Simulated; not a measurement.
# Band structure of WSe₂

WSe₂ (space group P6₃/mmc, No. 194), a = 3.290 Å and c = 12.970 Å. The bands below were taken from an LDA calculation with spin–orbit coupling by the program (a plane-wave cutoff of 420 eV and 6 × 6 × 2 k-points). Dots are the computed points. Zero is the top of the valence band.

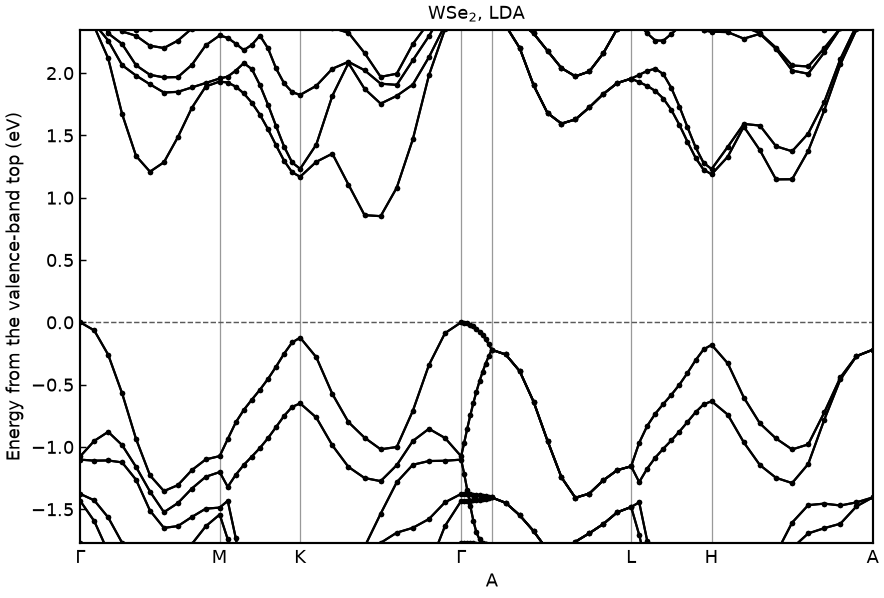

Along this path the valence-band top lies at Γ and the conduction-band bottom between K and Γ (about 50 % of the way from K). The gap between them is 0.85 eV and indirect; the smallest vertical gap is 1.29 eV, at K. LDA as a rule gives too small a gap, so the measured one is probably larger.

| point | highest filled (eV) | lowest empty (eV) | difference (eV) |
| --- | --- | --- | --- |
| Γ | 0.00 | 2.39 | 2.39 |
| M | −1.07 | 1.93 | 3.01 |
| K | −0.12 | 1.17 | 1.29 |
| A | −0.22 | 2.41 | 2.63 |
| L | −1.16 | 1.96 | 3.11 |
| H | −0.18 | 1.19 | 1.37 |

Some of these levels lie outside the frame of the plot.

Cost of the run (SCF and bands, LDA, spin-orbit, WSe2, 6 atoms, k-mesh 6×6×2, cutoff 420 eV): 13 s of wall time on 1 × NVIDIA H100 80GB HBM3 (shared by up to 6 runs) with 3 threads of AMD EPYC 7R13 (Zen 3), shared host.
